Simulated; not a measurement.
# Single-point calculation of Hf₃Te₂

System: Hf₃Te₂ (5 atoms in the cell).
Method: DFT, revPBE, plane waves, PAW, no spin polarisation.

The structure derives from a Materials Project entry. Figures and captions count atoms from 1; the log counts them from 0 in places.

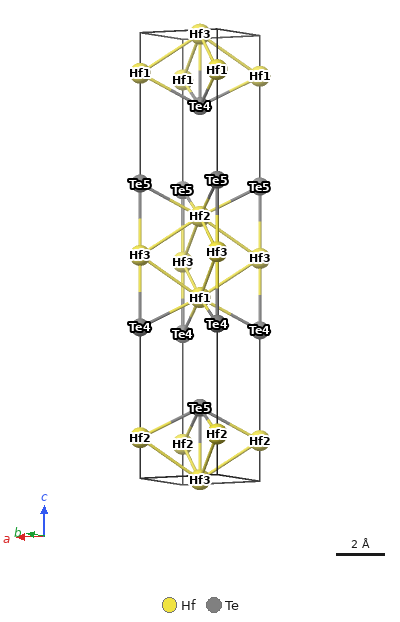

**Figure 1.** The structure as given in the input (ball-and-stick view of the cell 2 times as large as that of the calculation, set on its symmetry axes, seen at an oblique angle; atoms are numbered from 1 in the order of the input). Near neighbours in the crystal (not all of them lie inside the picture): Hf has 4 Hf at 3.12 Å and 4 Te at 2.93 Å; Hf has 8 Hf at 3.12 Å and 2 Te at 3.03 Å; Te has 5 Hf at 2.93 to 3.03 Å.

Input
```yaml
crystal:
  lattice:
    - [-1.8486191282, 1.8486191282, 9.3884945505]
    - [1.8486191282, -1.8486191282, 9.3884945505]
    - [1.8486191282, 1.8486191282, -9.3884945505]
  atoms:
    - { symbol: Hf, position: [0.9089019781, 0.9089019781, 0.0] }
    - { symbol: Hf, position: [0.0910980219, 0.0910980219, 0.0] }
    - { symbol: Hf, position: [0.5, 0.5, 0.0] }
    - { symbol: Te, position: [0.3386080041, 0.3386080041, 0.0] }
    - { symbol: Te, position: [0.6613919959, 0.6613919959, 0.0] }
basis:
  xc_grid: 4
kpoints:
  mp_grid: { grid: [14, 14, 14] }
hamiltonian:
  xc: revpbe
scf:
  occupations: { method: gaussian, width: 0.1 }
  lower_state_search: light
output:
  forces: true
  eigenvalues: true
  stress: true
```

Hardware: 4 threads of Intel Xeon (Granite Rapids), 192 GiB of memory available, shared host.

Command:
```bash
dft run input.yaml --threads 4 --pin off --max-ram 10240MiB --backend cpu --events-out ev --progress --plain --runs-dir out
```

Output
```
basis.fft_grid_basis auto: the FFT boxes are laid along the combinations [[1, 0, 1], [0, 1, 1], [0, 0, 1]] of the cell's own vectors, 3.697, 3.697 and 9.746 Å long. The dense box has 25×25×72 points. Along the cell's own vectors, as sized, it would have 72×72×72, 8.29 times as many. Of the 16 symmetry operations that the crystal satisfies within crystal.symmetry.tolerance (time reversal apart; of a slab, those that keep its plane) the dense box along the cell's own vectors carries 16, and the one as laid loses 12 of those. basis.fft_grid_basis: typed keeps the cell's own vectors: state it where this run's energies or levels are differenced outside the engine with another run's, or held beside a run that keeps those vectors.
Engine: dft, x86_64-unknown-linux-gnu
Pseudopotentials: kind: paw
Pseudopotential: Hf, paw, valence charge 26, recommended cutoff 420 eV (normal), Hf.paw
Pseudopotential: Te, paw, valence charge 16, recommended cutoff 420 eV (normal), Te.paw
Functional definition: revPBE
  parameter kappa = 1.245
  parameter beta = 0.06672455060314922
  exchange = pbe_x(kappa = kappa, mu = beta*pi^2/3)
  correlation = pbe_c(beta = beta)
Crystal: 5 atoms, lattice volume = 128.337 Å³
Basis set: ecut = 420 eV, 2515 PW (Γ), FFT grids on a1+a3, a2+a3, a3, exchange–correlation on 100×100×288 points (64 copies of the dense FFT grid, shifted against one another)
Bands: 66, of which v1, the nominal top of the filled ones, is band 55 counted from 1 (54 counted from 0)
Symmetry: 16 space group operations
Space group: I4/mmm (ITA 139), of the structure as read, at distance tolerance 5.0e-5 Å
k-points: 244 of 2744
Non-local potential: Hf, projectors of the file, l = 0: 3, l = 1: 2, l = 2: 2, l = 3: 3
Non-local potential: Te, projectors of the file, l = 0: 2, l = 1: 2, l = 2: 2, l = 3: 2
PAW form: soft (Blöchl's): semilocal exchange-correlation on the pseudo side does not see the compensation charge
PAW frozen core: Hf, regenerated for the run's functional, and the local potential with it (the file was generated under x = pbe(κ = 0.804, μ = 0.2195149727645171), c = pbe(β = 0.06672455060314922))
PAW frozen core: Te, regenerated for the run's functional, and the local potential with it (the file was generated under x = pbe(κ = 0.804, μ = 0.2195149727645171), c = pbe(β = 0.06672455060314922))
PAW one-centre angular grid: Hf, 590 points (default); XC on 64 Gauss nodes
PAW one-centre angular grid: Te, 590 points (default); XC on 64 Gauss nodes
Initial density: superposition of atomic densities (neutral atoms: chi_scale 0, normalization atom), corrected by the library's trained network
Initial wavefunctions: pseudopotential atomic-orbital guess
Functional: x = revpbe(κ = 1.245, μ = 0.2195149727645171), c = pbe(β = 0.06672455060314922)
SCF iter   1: F=—  HF=-61166.106244 eV  |F-HF|=—  |Δ(HF+E_count)|=         —  Δρ=4.82e-3  dr2=1.63e-1  ethr=1.77e-3  ⟨swp⟩=5.9  Hψ=53545  notcnv=0  defer=32
preconditioner: auto → LDOS  [metal: Δε(μ)=0.004 eV  Ē_g=16.552 eV  σ=0.100 eV  W_gap=0.02  n_scr=42 (ndim 8)  ℏωp=30.0 eV  f_vac=0.083  D(μ)=2.64/eV (n_scr^D=12)  β→1.0]
SCF iter   2: F=—  HF=-61166.097447 eV  |F-HF|=—  |Δ(HF+E_count)|=   8.80e-3  Δρ=2.39e-3  dr2=5.38e-2  ethr=1.48e-4  ⟨swp⟩=2.0  Hψ=21744  notcnv=0  defer=836
SCF iter   3: F=—  HF=-61166.092551 eV  |F-HF|=—  |Δ(HF+E_count)|=   4.90e-3  Δρ=8.63e-4  dr2=2.63e-3  ethr=4.89e-5  ⟨swp⟩=2.0  Hψ=19147  notcnv=0  defer=836
SCF iter   4: F=—  HF=-61166.092320 eV  |F-HF|=—  |Δ(HF+E_count)|=   2.31e-4  Δρ=4.29e-4  dr2=2.15e-4  ethr=2.39e-6  ⟨swp⟩=2.0  Hψ=28642  notcnv=0  defer=836
SCF iter   5: F=—  HF=-61166.092082 eV  |F-HF|=—  |Δ(HF+E_count)|=   2.38e-4  Δρ=1.35e-4  dr2=2.66e-5  ethr=1.95e-7  ⟨swp⟩=2.0  Hψ=28668  notcnv=0  defer=836
SCF iter   6: F=—  HF=-61166.092086 eV  |F-HF|=—  |Δ(HF+E_count)|=   3.81e-6  Δρ=4.42e-5  dr2=1.56e-6  ethr=2.42e-8  ⟨swp⟩=2.0  Hψ=28424  notcnv=0  defer=734
SCF iter   7: F=—  HF=-61166.092087 eV  |F-HF|=—  |Δ(HF+E_count)|=   7.87e-7  Δρ=1.25e-5  dr2=1.75e-7  ethr=1.42e-9  ⟨swp⟩=2.0  Hψ=28671  notcnv=0  defer=732
SCF iter   8: F=-61166.092087 eV  HF=-61166.092087 eV  |F-HF|=9.43e-9  |Δ(HF+E_count)|=   3.61e-8  Δρ=3.04e-6  dr2=1.27e-8  ethr=9.09e-11  ⟨swp⟩=9.9  Hψ=67388  notcnv=0
SCF 1 converged in 8 iterations: F = -61166.092087 eV  dr2 = 1.27e-8
  greatest PAW one-centre occupation: 0.998 electrons in one spin orbital (limit 2), on the Hf atom at site 2 (counted from 0), in its partial waves of l = 0
```

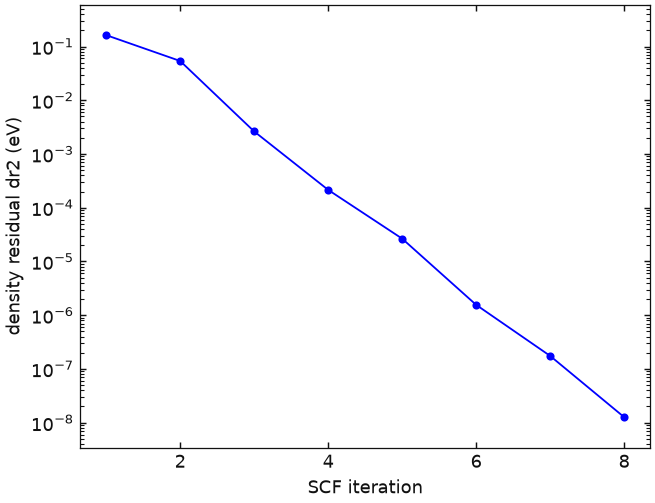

**Figure 2.** Convergence of the self-consistent field: density residual dr2 against the SCF iteration. The residual falls at every step.

```
SCF converged after 8 iterations
Free energy (F): -61166.092087 eV
Harris-Foulkes:  -61166.092087 eV  (|F-HF|=9.43e-9)
Internal energy: -61166.078655 eV  (E = F + TS)
E sigma→0 (E₀):  -61166.085371 eV
Entropy (-TS):   -0.013431 eV (-2.686 meV/atom)
Fermi energy:    15.367668 eV
--- Per-component energies (eV) ---
  E_band       = -576.560442
  E_kinetic    = 1632.684940
  E_local      = -24371.642965  (includes V_loc(G=0)·N_el)
  E_nonlocal   = -4358.691446
  E_hartree    = 12006.610702
  E_xc         = -1150.371161
  E_vxc        = -1007.383140  (∫ρ·V_xc dr)
  E_paw        = -30144.661278  (= ΣΔE_a)
  E_vpaw       = 3515.255674  (= ΣTr[D̂ρ^β])
  E_aug_tail   = -0.000357  (compensation charges beyond the density's cutoff)
  E_ewald      = -14779.554945
  E_core_change = -0.452147  (= ΣΔE_core)
  E_smearing   = -0.013431  (= −TS)
  E_closure    = 0.000000  (closes the sum)
  Σ components = -61166.092087   (vs F -61166.092087, Δ=0.00e0)
--- Forces (eV/Å), atoms counted from 1 ---
  atom   1  Hf     0.00000000    -0.00000000     0.07025728
  atom   2  Hf     0.00000000     0.00000000    -0.07025728
  atom   3  Hf     0.00000000     0.00000000     0.00000000
  atom   4  Te    -0.00000000     0.00000000    -0.25875963
  atom   5  Te     0.00000000     0.00000000     0.25875963
  max |Σ_I F_I| component: 6.51e-19 eV/Å
--- Stress (GPa, compression-positive) ---
        2.642881       0.000000       0.000000
        0.000000       2.642881       0.000000
        0.000000       0.000000       2.687550
  P = ⅓ Tr σ = 2.6578 GPa (26.578 kbar)
--- Band table (eV; the first three rows and the last of 244) ---
  k-point 0: bands = ["-46.7934", "-46.7882", "-46.2101", "-21.7359", "-21.7351", "-21.7269", "-21.7266", "-21.7263", "-21.7263", "-21.7254", "-21.7254", "-21.7204", "-21.7202", "-15.5052", "-15.4692", "-15.4692", "-15.4560", "-15.4146", "-15.4146", "-14.9890", "-14.7171", "-14.7171", "2.5535", "2.9482", "3.2392", "3.2392", "3.2443", "3.2443", "3.2446", "3.2456", "3.2512", "3.2542", "3.2553", "3.2555", "3.2555", "3.2575", "3.2575", "3.3136", "3.7952", "3.8092", "3.8092", "3.8271", "3.8336", "3.8539", "3.8539", "9.2238", "11.5819", "11.8976", "13.1489", "13.7096", "13.7096", "13.9499", "13.9499", "14.3861", "16.5197", "16.6100", "16.6100", "16.9616", "17.5055", "17.5094", "17.6304", "17.8071", "17.8071", "18.8898", "19.0595", "19.9670"]
  k-point 1: bands = ["-46.7930", "-46.7880", "-46.2101", "-21.7356", "-21.7348", "-21.7275", "-21.7273", "-21.7265", "-21.7260", "-21.7256", "-21.7252", "-21.7196", "-21.7193", "-15.5158", "-15.4750", "-15.4636", "-15.4586", "-15.4193", "-15.4188", "-14.9792", "-14.7256", "-14.7193", "2.6363", "3.0067", "3.2389", "3.2393", "3.2440", "3.2441", "3.2446", "3.2453", "3.2517", "3.2519", "3.2547", "3.2553", "3.2568", "3.2571", "3.2625", "3.3291", "3.7969", "3.8087", "3.8090", "3.8277", "3.8335", "3.8538", "3.8539", "9.3415", "11.6100", "11.8868", "13.0063", "13.1658", "13.3979", "13.7956", "13.9282", "14.8509", "16.2801", "16.5935", "16.6445", "16.6675", "17.4918", "17.5184", "17.6194", "18.0458", "18.1379", "18.7621", "19.1126", "20.2145"]
  k-point 2: bands = ["-46.7919", "-46.7873", "-46.2100", "-21.7346", "-21.7338", "-21.7289", "-21.7286", "-21.7270", "-21.7261", "-21.7258", "-21.7252", "-21.7171", "-21.7169", "-15.5274", "-15.4916", "-15.4889", "-15.4502", "-15.4305", "-15.4196", "-14.9604", "-14.7451", "-14.7254", "2.8608", "3.1278", "3.2379", "3.2396", "3.2418", "3.2431", "3.2453", "3.2453", "3.2508", "3.2531", "3.2549", "3.2554", "3.2558", "3.2565", "3.2824", "3.4123", "3.8039", "3.8072", "3.8082", "3.8294", "3.8337", "3.8536", "3.8539", "9.6866", "11.6066", "11.7793", "12.4402", "12.5981", "12.8175", "13.4765", "13.9883", "15.1599", "15.7016", "15.9551", "16.9106", "16.9849", "17.3692", "17.5519", "17.8951", "18.3816", "18.6026", "18.6406", "19.3883", "20.3697"]
  k-point 243: bands = ["-46.7934", "-46.7882", "-46.2101", "-21.7360", "-21.7351", "-21.7268", "-21.7266", "-21.7263", "-21.7263", "-21.7254", "-21.7254", "-21.7204", "-21.7202", "-15.5051", "-15.4692", "-15.4692", "-15.4561", "-15.4146", "-15.4146", "-14.9890", "-14.7171", "-14.7171", "2.6759", "2.8202", "3.2392", "3.2392", "3.2443", "3.2443", "3.2446", "3.2456", "3.2511", "3.2542", "3.2555", "3.2555", "3.2575", "3.2575", "3.2731", "3.2773", "3.7922", "3.8092", "3.8092", "3.8271", "3.8337", "3.8539", "3.8539", "9.9591", "10.2480", "12.4321", "13.1430", "13.6855", "13.6855", "13.9802", "13.9802", "14.4047", "16.5202", "16.6097", "16.6097", "17.3678", "17.4523", "17.4817", "17.6291", "17.7573", "17.7573", "18.2469", "19.2697", "20.3610"]
```

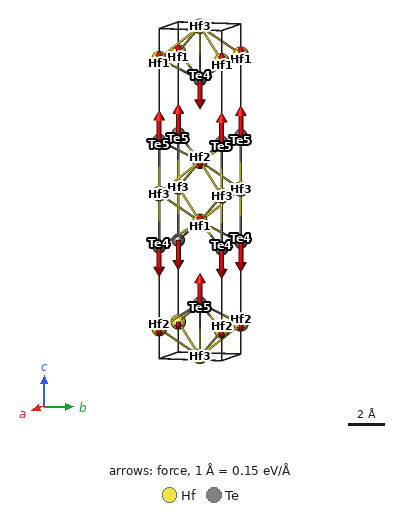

**Figure 3.** Forces on the atoms as red arrows (ball-and-stick view of the cell 2 times as large as that of the calculation, set on its symmetry axes, seen slightly off an axis; atoms are numbered from 1 in the order of the input). The largest act on Te4, Te5 (0.26 eV/Å). The geometry is not a stationary point of this energy.

Summary

- outcome: converged
- space group (tolerance 0.01 Å): I4/mmm (139)
- electrons treated: 110
- free energy: −61166.0921 eV
- Fermi energy: 15.368 eV
- gap on the k-point mesh: none (metallic)
- pressure: 2.66 GPa
- largest force (length of the vector): 0.259 eV/Å
- wall time: 18 s (CPU time 68 s)
- peak memory: 1.6 GiB

Remarks

Settings chosen away from the usual ones: scf.lower_state_search set to light; basis.xc_grid set to 4; hamiltonian.xc set to revpbe (from r2scan); basis.ecutwfc removed. Spin–orbit coupling is left out, which matters for Hf.
